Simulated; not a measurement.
# TaSi (quartet): PBE, BLYP, r2SCAN, B97M-V, PBE0 over vertical spin and charge gaps, def2-QZVPP

Aim: run TaSi (quartet) with these functionals over vertical spin and charge gaps, and hold them against the top wave-function level at the same points.

Method: def2-QZVPP, all electrons in the functionals; program: unnamed code, Gaussian basis.

Plan: PBE, BLYP, r2SCAN, B97M-V, PBE0, at charge 0, quartet; charge 0, doublet; charge 0, sextet; charge 1, triplet; charge 1, quintet.

## (1) The system

The geometry is a PBE0/def2-TZVP stationary point (not a proven minimum). No spin-orbit coupling is included. Elements past krypton take def2 core potentials.

2 atoms, charge 0, spin multiplicity 4.

Atoms are counted from 1 here; the program's logs count them from 0.

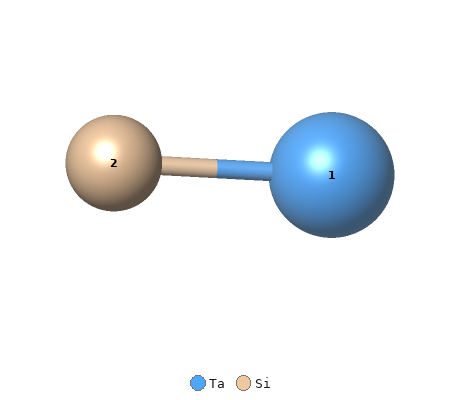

The geometry (tantalum blue, silicon light orange); atoms are numbered from 1 in the order of the file.

No dispersion term is added; B97M-V holds VV10 nonlocal correlation.

The geometry shown and the zero of energy belong to the point charge 0, quartet. The yardstick, UCCSD(T), and other wave-function levels (R restricted, U unrestricted, valence and pair active spaces) come from earlier runs.

## (2) PBE, charge 0, quartet

in.yaml

```yaml
crystal:
  periodic: [false, false, false]
  atoms:
    - {symbol: Ta, position_ang: [0.000000, 0.000000, 0.000000]}
    - {symbol: Si, position_ang: [0.000000, 0.000000, 2.341200]}
basis:
  gaussian: {orbitals: "def2-QZVPP.json"}
magnetization: {spin_polarized: true, initial_magnetization: 3}
hamiltonian: {xc: {name: PBE}}
output: {orbitals: {seedname: orbitals}}
```

Started as:

```
> dft run in.yaml --threads 2 --pin off --events-out ev --progress --plain --max-ram 16896MiB --backend cuda --devices 0, --max-vram 18GiB
```

The log of the run:

```text
Functional definition: PBE
  name "PBE"
  cite "Perdew, Burke & Ernzerhof, Phys. Rev. Lett. 77, 3865 (1996) doi:10.1103/PhysRevLett.77.3865"
  parent pbe
  parameter kappa = 0.804
  parameter beta = 0.06672455060314922
  exchange = pbe_x(kappa = kappa, mu = beta*pi^2/3)
  correlation = pbe_c(beta = beta)
743 factors; their error is unknown
mean field evaluation 1: about -9417.4142 eV, gradient 2.4e1 eV
mean field evaluation 2: about -9393.9475 eV, gradient 5.7e1 eV
mean field evaluation 4: about -9420.8975 eV, gradient 5.4e0 eV
mean field evaluation 8: about -9421.1087 eV, gradient 1.8e-1 eV
mean field evaluation 16: about -9421.1072 eV, gradient 8.6e-4 eV
mean field evaluation 32: about -9421.1393 eV, gradient 1.6e-5 eV
mean field evaluation 64: about -9421.1072 eV, gradient 1.9e-6 eV
mean field evaluation 96: about -9421.1393 eV, gradient 7.1e-4 eV
mean field evaluation 128: about -9421.0332 eV, gradient 2.9e0 eV
mean field evaluation 160: about -9419.2026 eV, gradient 1.2e1 eV
mean field evaluation 192: about -9421.1052 eV, gradient 2.1e-1 eV
mean field evaluation 224: about -9421.1393 eV, gradient 3.5e-6 eV
mean field -9421.13926143 eV, -346.2204819801 hartree, gradient 3.5e-6 eV, S^2 3.793646; 12 other end points of the search recorded, 0 dependent functions left out
reference -9421.13929304 eV, -346.2204831418 hartree; 15, 12 occupied and 136, 139 virtual orbitals, 743 factors
Total energy: -9421.13929304 eV, -346.2204831418 hartree
```

It took 23 s on 1 × H100 (card shared with other runs) with 2 threads of AMD EPYC 7R13, shared host; peak host memory 0.87 GiB.

From the report: ⟨S²⟩ of the determinant 3.794 (pure quartet: 3.75).

## (3) PBE, charge 0, doublet

in.yaml, as its differences from that of step 2:

```diff
@@ -7,3 +7,3 @@
   gaussian: {orbitals: "def2-QZVPP.json"}
-magnetization: {spin_polarized: true, initial_magnetization: 3}
+magnetization: {spin_polarized: true, initial_magnetization: 1}
 hamiltonian: {xc: {name: PBE}}
```

Same command.

The log of the run, cut to the lines that bear on the results:

```text
Functional definition: PBE
  name "PBE"
  cite "Perdew, Burke & Ernzerhof, Phys. Rev. Lett. 77, 3865 (1996) doi:10.1103/PhysRevLett.77.3865"
  parent pbe
[...]
743 factors; their error is unknown
[...]
mean field -9421.02780900 eV, -346.2163861787 hartree, gradient 8.8e-6 eV, S^2 1.381747; 28 other end points of the search recorded, 0 dependent functions left out
reference -9421.02784023 eV, -346.2163873263 hartree; 14, 13 occupied and 137, 138 virtual orbitals, 743 factors
Total energy: -9421.02784023 eV, -346.2163873263 hartree
```

Wall time 34 s (1 × H100 (card shared with other runs) with 2 threads of AMD EPYC 7R13, shared host); peak host memory 0.89 GiB.

From the report: ⟨S²⟩ of the determinant 1.382 (pure doublet: 0.75). The determinant of PBE (⟨S²⟩ 1.38) is far from a pure spin state, so its energy mixes those of several spin states; that is harmless only where they are near-degenerate.

From charge 0, quartet: +10.8 kJ/mol.

## (4) PBE, charge 0, sextet

in.yaml, as its differences from that of step 3:

```diff
@@ -7,3 +7,3 @@
   gaussian: {orbitals: "def2-QZVPP.json"}
-magnetization: {spin_polarized: true, initial_magnetization: 1}
+magnetization: {spin_polarized: true, initial_magnetization: 5}
 hamiltonian: {xc: {name: PBE}}
```

The command is unchanged.

The log of the run:

```text
Functional definition: PBE
  name "PBE"
  cite "Perdew, Burke & Ernzerhof, Phys. Rev. Lett. 77, 3865 (1996) doi:10.1103/PhysRevLett.77.3865"
  parent pbe
  parameter kappa = 0.804
  parameter beta = 0.06672455060314922
  exchange = pbe_x(kappa = kappa, mu = beta*pi^2/3)
  correlation = pbe_c(beta = beta)
743 factors; their error is unknown
mean field evaluation 1: about -9417.7856 eV, gradient 2.2e1 eV
mean field evaluation 2: about -9398.2173 eV, gradient 5.0e1 eV
mean field evaluation 4: about -9419.8082 eV, gradient 1.2e1 eV
mean field evaluation 8: about -9420.8617 eV, gradient 9.2e-2 eV
mean field evaluation 16: about -9420.8617 eV, gradient 2.8e-5 eV
mean field evaluation 32: about -9420.8617 eV, gradient 3.8e-3 eV
mean field evaluation 64: about -9420.3812 eV, gradient 1.9e0 eV
mean field evaluation 96: about -9417.1561 eV, gradient 3.5e0 eV
mean field -9420.86171256 eV, -346.2102822471 hartree, gradient 2.8e-5 eV, S^2 8.758220; 11 other end points of the search recorded, 0 dependent functions left out
reference -9420.86174756 eV, -346.2102835334 hartree; 16, 11 occupied and 135, 140 virtual orbitals, 743 factors
Total energy: -9420.86174756 eV, -346.2102835334 hartree
```

Wall time 10 s (1 × H100 (card shared with other runs) with 2 threads of AMD EPYC 7R13, shared host); peak host memory 0.84 GiB.

From the report: ⟨S²⟩ of the determinant 8.758 (pure sextet: 8.75).

From charge 0, quartet: +26.8 kJ/mol.

## (5) PBE, charge 1, triplet

in.yaml, as its differences from that of step 4:

```diff
@@ -7,3 +7,4 @@
   gaussian: {orbitals: "def2-QZVPP.json"}
-magnetization: {spin_polarized: true, initial_magnetization: 5}
+total_charge: 1
+magnetization: {spin_polarized: true, initial_magnetization: 2}
 hamiltonian: {xc: {name: PBE}}
```

Launched as before.

The log of the run, cut to the lines that bear on the results:

```text
Functional definition: PBE
  name "PBE"
  cite "Perdew, Burke & Ernzerhof, Phys. Rev. Lett. 77, 3865 (1996) doi:10.1103/PhysRevLett.77.3865"
  parent pbe
[...]
743 factors; their error is unknown
[...]
mean field -9413.71568758 eV, -345.9476706727 hartree, gradient 2.8e-6 eV, S^2 2.523758; 36 other end points of the search recorded, 0 dependent functions left out
reference -9413.71572290 eV, -345.9476719711 hartree; 14, 12 occupied and 137, 139 virtual orbitals, 743 factors
Total energy: -9413.71572290 eV, -345.9476719711 hartree
```

Wall time 31 s (1 × H100 (card shared with other runs) with 2 threads of AMD EPYC 7R13, shared host); peak host memory 0.88 GiB.

From the report: ⟨S²⟩ of the determinant 2.524 (pure triplet: 2.00). The determinant of PBE (⟨S²⟩ 2.52) is far from a pure spin state, so its energy mixes those of several spin states; that is harmless only where they are near-degenerate.

From charge 0, quartet: +716.3 kJ/mol.

## (6) PBE, charge 1, quintet

in.yaml, as its differences from that of step 5:

```diff
@@ -8,3 +8,3 @@
 total_charge: 1
-magnetization: {spin_polarized: true, initial_magnetization: 2}
+magnetization: {spin_polarized: true, initial_magnetization: 4}
 hamiltonian: {xc: {name: PBE}}
```

Launched as before.

The log of the run, cut to the lines that bear on the results:

```text
Functional definition: PBE
  name "PBE"
  cite "Perdew, Burke & Ernzerhof, Phys. Rev. Lett. 77, 3865 (1996) doi:10.1103/PhysRevLett.77.3865"
  parent pbe
[...]
743 factors; their error is unknown
[...]
mean field -9413.97662361 eV, -345.9572598952 hartree, gradient 3.7e-6 eV, S^2 6.007905; 8 other end points of the search recorded, 0 dependent functions left out
reference -9413.97666064 eV, -345.9572612558 hartree; 15, 11 occupied and 136, 140 virtual orbitals, 743 factors
Total energy: -9413.97666064 eV, -345.9572612558 hartree
```

Run time: 10 s. Hardware: 1 × H100 (card shared with other runs) with 2 threads of AMD EPYC 7R13, shared host; peak host memory 0.85 GiB.

From the report: ⟨S²⟩ of the determinant 6.008 (pure quintet: 6.00).

From charge 0, quartet: +691.1 kJ/mol.

## (7) BLYP, charge 0, quartet

in.yaml

```yaml
crystal:
  periodic: [false, false, false]
  atoms:
    - {symbol: Ta, position_ang: [0.000000, 0.000000, 0.000000]}
    - {symbol: Si, position_ang: [0.000000, 0.000000, 2.341200]}
basis:
  gaussian: {orbitals: "def2-QZVPP.json"}
magnetization: {spin_polarized: true, initial_magnetization: 3}
hamiltonian: {xc: {name: BLYP}}
```

The command is unchanged.

The log of the run, cut to the lines that bear on the results:

```text
Functional definition: BLYP
  name "BLYP"
  cite "Becke, Phys. Rev. A 38, 3098 (1988) doi:10.1103/PhysRevA.38.3098"
  cite "Lee, Yang & Parr, Phys. Rev. B 37, 785 (1988) doi:10.1103/PhysRevB.37.785"
[...]
743 factors; their error is unknown
[...]
mean field -9424.06658299 eV, -346.3280590630 hartree, gradient 8.3e-6 eV, S^2 3.779953; 16 other end points of the search recorded, 0 dependent functions left out
reference -9424.06681260 eV, -346.3280675013 hartree; 15, 12 occupied and 136, 139 virtual orbitals, 743 factors
Total energy: -9424.06681260 eV, -346.3280675013 hartree
```

Wall time 11 s (1 × H100 (card shared with other runs) with 2 threads of AMD EPYC 7R13, shared host); peak host memory 0.87 GiB.

From the report: ⟨S²⟩ of the determinant 3.780 (pure quartet: 3.75).

## (8) BLYP, charge 0, doublet

in.yaml, as its differences from that of step 7:

```diff
@@ -7,3 +7,3 @@
   gaussian: {orbitals: "def2-QZVPP.json"}
-magnetization: {spin_polarized: true, initial_magnetization: 3}
+magnetization: {spin_polarized: true, initial_magnetization: 1}
 hamiltonian: {xc: {name: BLYP}}
```

Launched as before.

The log of the run, cut to the lines that bear on the results:

```text
Functional definition: BLYP
  name "BLYP"
  cite "Becke, Phys. Rev. A 38, 3098 (1988) doi:10.1103/PhysRevA.38.3098"
  cite "Lee, Yang & Parr, Phys. Rev. B 37, 785 (1988) doi:10.1103/PhysRevB.37.785"
[...]
743 factors; their error is unknown
[...]
mean field -9424.07003668 eV, -346.3281859838 hartree, gradient 7.2e-6 eV, S^2 1.242558; 19 other end points of the search recorded, 0 dependent functions left out
reference -9424.07026591 eV, -346.3281944081 hartree; 14, 13 occupied and 137, 138 virtual orbitals, 743 factors
Total energy: -9424.07026591 eV, -346.3281944081 hartree
```

Wall time 19 s (1 × H100 (card shared with other runs) with 2 threads of AMD EPYC 7R13, shared host); peak host memory 0.87 GiB.

From the report: ⟨S²⟩ of the determinant 1.243 (pure doublet: 0.75).

From charge 0, quartet: -0.3 kJ/mol.

## (9) BLYP, charge 0, sextet

in.yaml, as its differences from that of step 8:

```diff
@@ -7,3 +7,3 @@
   gaussian: {orbitals: "def2-QZVPP.json"}
-magnetization: {spin_polarized: true, initial_magnetization: 1}
+magnetization: {spin_polarized: true, initial_magnetization: 5}
 hamiltonian: {xc: {name: BLYP}}
```

Same command.

The log of the run, cut to the lines that bear on the results:

```text
Functional definition: BLYP
  name "BLYP"
  cite "Becke, Phys. Rev. A 38, 3098 (1988) doi:10.1103/PhysRevA.38.3098"
  cite "Lee, Yang & Parr, Phys. Rev. B 37, 785 (1988) doi:10.1103/PhysRevB.37.785"
[...]
743 factors; their error is unknown
[...]
mean field -9423.53989320 eV, -346.3087035702 hartree, gradient 2.7e-5 eV, S^2 8.756611; 12 other end points of the search recorded, 0 dependent functions left out
reference -9423.54012740 eV, -346.3087121771 hartree; 16, 11 occupied and 135, 140 virtual orbitals, 743 factors
Total energy: -9423.54012740 eV, -346.3087121771 hartree
```

Wall time 13 s (1 × H100 (card shared with other runs) with 2 threads of AMD EPYC 7R13, shared host); peak host memory 0.86 GiB.

From the report: ⟨S²⟩ of the determinant 8.757 (pure sextet: 8.75).

From charge 0, quartet: +50.8 kJ/mol.

## (10) BLYP, charge 1, triplet

in.yaml, as its differences from that of step 9:

```diff
@@ -7,3 +7,4 @@
   gaussian: {orbitals: "def2-QZVPP.json"}
-magnetization: {spin_polarized: true, initial_magnetization: 5}
+total_charge: 1
+magnetization: {spin_polarized: true, initial_magnetization: 2}
 hamiltonian: {xc: {name: BLYP}}
```

The command is unchanged.

The log of the run, cut to the lines that bear on the results:

```text
Functional definition: BLYP
  name "BLYP"
  cite "Becke, Phys. Rev. A 38, 3098 (1988) doi:10.1103/PhysRevA.38.3098"
  cite "Lee, Yang & Parr, Phys. Rev. B 37, 785 (1988) doi:10.1103/PhysRevB.37.785"
[...]
743 factors; their error is unknown
[...]
mean field -9416.84727624 eV, -346.0627544334 hartree, gradient 3.5e-6 eV, S^2 2.475735; 14 other end points of the search recorded, 0 dependent functions left out
reference -9416.84752707 eV, -346.0627636512 hartree; 14, 12 occupied and 137, 139 virtual orbitals, 743 factors
Total energy: -9416.84752707 eV, -346.0627636512 hartree
```

Wall time 25 s (1 × H100 (card shared with other runs) with 2 threads of AMD EPYC 7R13, shared host); peak host memory 0.85 GiB.

From the report: ⟨S²⟩ of the determinant 2.476 (pure triplet: 2.00).

From charge 0, quartet: +696.6 kJ/mol.

## (11) BLYP, charge 1, quintet

in.yaml, as its differences from that of step 10:

```diff
@@ -8,3 +8,3 @@
 total_charge: 1
-magnetization: {spin_polarized: true, initial_magnetization: 2}
+magnetization: {spin_polarized: true, initial_magnetization: 4}
 hamiltonian: {xc: {name: BLYP}}
```

Launched as before.

The log of the run, cut to the lines that bear on the results:

```text
Functional definition: BLYP
  name "BLYP"
  cite "Becke, Phys. Rev. A 38, 3098 (1988) doi:10.1103/PhysRevA.38.3098"
  cite "Lee, Yang & Parr, Phys. Rev. B 37, 785 (1988) doi:10.1103/PhysRevB.37.785"
[...]
743 factors; their error is unknown
[...]
mean field -9416.97061576 eV, -346.0672870774 hartree, gradient 9.3e-6 eV, S^2 6.004526; 12 other end points of the search recorded, 0 dependent functions left out
reference -9416.97086743 eV, -346.0672963260 hartree; 15, 11 occupied and 136, 140 virtual orbitals, 743 factors
Total energy: -9416.97086743 eV, -346.0672963260 hartree
```

Wall time 5.5 s (1 × H100 (card shared with other runs) with 2 threads of AMD EPYC 7R13, shared host); peak host memory 0.86 GiB.

From the report: ⟨S²⟩ of the determinant 6.005 (pure quintet: 6.00).

From charge 0, quartet: +684.7 kJ/mol.

## (12) r2SCAN, charge 0, quartet

in.yaml

```yaml
crystal:
  periodic: [false, false, false]
  atoms:
    - {symbol: Ta, position_ang: [0.000000, 0.000000, 0.000000]}
    - {symbol: Si, position_ang: [0.000000, 0.000000, 2.341200]}
basis:
  gaussian: {orbitals: "def2-QZVPP.json"}
magnetization: {spin_polarized: true, initial_magnetization: 3}
hamiltonian: {xc: {name: r2SCAN}}
```

Launched as before.

The log of the run, cut to the lines that bear on the results:

```text
Functional definition: r2SCAN
  name "r2SCAN"
  cite "Furness, Kaplan, Ning, Perdew & Sun, J. Phys. Chem. Lett. 11, 8208 (2020) doi:10.1021/acs.jpclett.0c02405"
  cite "Furness, Kaplan, Ning, Perdew & Sun, J. Phys. Chem. Lett. 11, 9248 (2020) doi:10.1021/acs.jpclett.0c03077"
  parent r2scan
[...]
743 factors; their error is unknown
[...]
mean field -9424.14376645 eV, -346.3308955031 hartree, gradient 1.1e-5 eV, S^2 3.849335; 21 other end points of the search recorded, 0 dependent functions left out
reference -9424.14378581 eV, -346.3308962144 hartree; 15, 12 occupied and 136, 139 virtual orbitals, 743 factors
Total energy: -9424.14378581 eV, -346.3308962144 hartree
```

Wall time 29 s (1 × H100 (card shared with other runs) with 2 threads of AMD EPYC 7R13, shared host); peak host memory 0.89 GiB.

From the report: ⟨S²⟩ of the determinant 3.849 (pure quartet: 3.75).

## (13) r2SCAN, charge 0, doublet

in.yaml, as its differences from that of step 12:

```diff
@@ -7,3 +7,3 @@
   gaussian: {orbitals: "def2-QZVPP.json"}
-magnetization: {spin_polarized: true, initial_magnetization: 3}
+magnetization: {spin_polarized: true, initial_magnetization: 1}
 hamiltonian: {xc: {name: r2SCAN}}
```

The command is unchanged.

The log of the run, cut to the lines that bear on the results:

```text
Functional definition: r2SCAN
  name "r2SCAN"
  cite "Furness, Kaplan, Ning, Perdew & Sun, J. Phys. Chem. Lett. 11, 8208 (2020) doi:10.1021/acs.jpclett.0c02405"
  cite "Furness, Kaplan, Ning, Perdew & Sun, J. Phys. Chem. Lett. 11, 9248 (2020) doi:10.1021/acs.jpclett.0c03077"
  parent r2scan
[...]
743 factors; their error is unknown
[...]
mean field -9423.99316881 eV, -346.3253611416 hartree, gradient 2.6e-6 eV, S^2 2.027457; 37 other end points of the search recorded, 0 dependent functions left out
reference -9423.99318788 eV, -346.3253618425 hartree; 14, 13 occupied and 137, 138 virtual orbitals, 743 factors
Total energy: -9423.99318788 eV, -346.3253618425 hartree
```

Run time: 45 s. Hardware: 1 × H100 (card shared with other runs) with 2 threads of AMD EPYC 7R13, shared host; peak host memory 0.91 GiB.

From the report: ⟨S²⟩ of the determinant 2.027 (pure doublet: 0.75). The determinant of r2SCAN (⟨S²⟩ 2.03) is far from a pure spin state, so its energy mixes those of several spin states; that is harmless only where they are near-degenerate.

From charge 0, quartet: +14.5 kJ/mol.

## (14) r2SCAN, charge 0, sextet

in.yaml, as its differences from that of step 13:

```diff
@@ -7,3 +7,3 @@
   gaussian: {orbitals: "def2-QZVPP.json"}
-magnetization: {spin_polarized: true, initial_magnetization: 1}
+magnetization: {spin_polarized: true, initial_magnetization: 5}
 hamiltonian: {xc: {name: r2SCAN}}
```

The command is unchanged.

The log of the run, cut to the lines that bear on the results:

```text
Functional definition: r2SCAN
  name "r2SCAN"
  cite "Furness, Kaplan, Ning, Perdew & Sun, J. Phys. Chem. Lett. 11, 8208 (2020) doi:10.1021/acs.jpclett.0c02405"
  cite "Furness, Kaplan, Ning, Perdew & Sun, J. Phys. Chem. Lett. 11, 9248 (2020) doi:10.1021/acs.jpclett.0c03077"
  parent r2scan
[...]
743 factors; their error is unknown
[...]
mean field -9423.94964745 eV, -346.3237617614 hartree, gradient 1.1e-5 eV, S^2 8.768398; 13 other end points of the search recorded, 0 dependent functions left out
reference -9423.94966719 eV, -346.3237624869 hartree; 16, 11 occupied and 135, 140 virtual orbitals, 743 factors
Total energy: -9423.94966719 eV, -346.3237624869 hartree
```

Run time: 18 s. Hardware: 1 × H100 (card shared with other runs) with 2 threads of AMD EPYC 7R13, shared host; peak host memory 0.89 GiB.

From the report: ⟨S²⟩ of the determinant 8.768 (pure sextet: 8.75).

From charge 0, quartet: +18.7 kJ/mol.

## (15) r2SCAN, charge 1, triplet

in.yaml, as its differences from that of step 14:

```diff
@@ -7,3 +7,4 @@
   gaussian: {orbitals: "def2-QZVPP.json"}
-magnetization: {spin_polarized: true, initial_magnetization: 5}
+total_charge: 1
+magnetization: {spin_polarized: true, initial_magnetization: 2}
 hamiltonian: {xc: {name: r2SCAN}}
```

The command is unchanged.

The log of the run, cut to the lines that bear on the results:

```text
Functional definition: r2SCAN
  name "r2SCAN"
  cite "Furness, Kaplan, Ning, Perdew & Sun, J. Phys. Chem. Lett. 11, 8208 (2020) doi:10.1021/acs.jpclett.0c02405"
  cite "Furness, Kaplan, Ning, Perdew & Sun, J. Phys. Chem. Lett. 11, 9248 (2020) doi:10.1021/acs.jpclett.0c03077"
  parent r2scan
[...]
743 factors; their error is unknown
[...]
mean field -9416.73551810 eV, -346.0586473974 hartree, gradient 5.1e-6 eV, S^2 2.738861; 37 other end points of the search recorded, 0 dependent functions left out
reference -9416.73553333 eV, -346.0586479572 hartree; 14, 12 occupied and 137, 139 virtual orbitals, 743 factors
Total energy: -9416.73553333 eV, -346.0586479572 hartree
```

It took 57 s on 1 × H100 (card shared with other runs) with 2 threads of AMD EPYC 7R13, shared host; peak host memory 0.9 GiB.

From the report: ⟨S²⟩ of the determinant 2.739 (pure triplet: 2.00). The determinant of r2SCAN (⟨S²⟩ 2.74) is far from a pure spin state, so its energy mixes those of several spin states; that is harmless only where they are near-degenerate.

From charge 0, quartet: +714.8 kJ/mol.

## (16) r2SCAN, charge 1, quintet

in.yaml, as its differences from that of step 15:

```diff
@@ -8,3 +8,3 @@
 total_charge: 1
-magnetization: {spin_polarized: true, initial_magnetization: 2}
+magnetization: {spin_polarized: true, initial_magnetization: 4}
 hamiltonian: {xc: {name: r2SCAN}}
```

Same command.

The log of the run, cut to the lines that bear on the results:

```text
Functional definition: r2SCAN
  name "r2SCAN"
  cite "Furness, Kaplan, Ning, Perdew & Sun, J. Phys. Chem. Lett. 11, 8208 (2020) doi:10.1021/acs.jpclett.0c02405"
  cite "Furness, Kaplan, Ning, Perdew & Sun, J. Phys. Chem. Lett. 11, 9248 (2020) doi:10.1021/acs.jpclett.0c03077"
  parent r2scan
[...]
743 factors; their error is unknown
[...]
mean field -9417.07810777 eV, -346.0712373356 hartree, gradient 4.9e-6 eV, S^2 6.014116; 10 other end points of the search recorded, 0 dependent functions left out
reference -9417.07812307 eV, -346.0712378981 hartree; 15, 11 occupied and 136, 140 virtual orbitals, 743 factors
Total energy: -9417.07812307 eV, -346.0712378981 hartree
```

It took 25 s on 1 × H100 (card shared with other runs) with 2 threads of AMD EPYC 7R13, shared host; peak host memory 0.89 GiB.

From the report: ⟨S²⟩ of the determinant 6.014 (pure quintet: 6.00).

From charge 0, quartet: +681.7 kJ/mol.

(Part 1 of 2 ends here.)
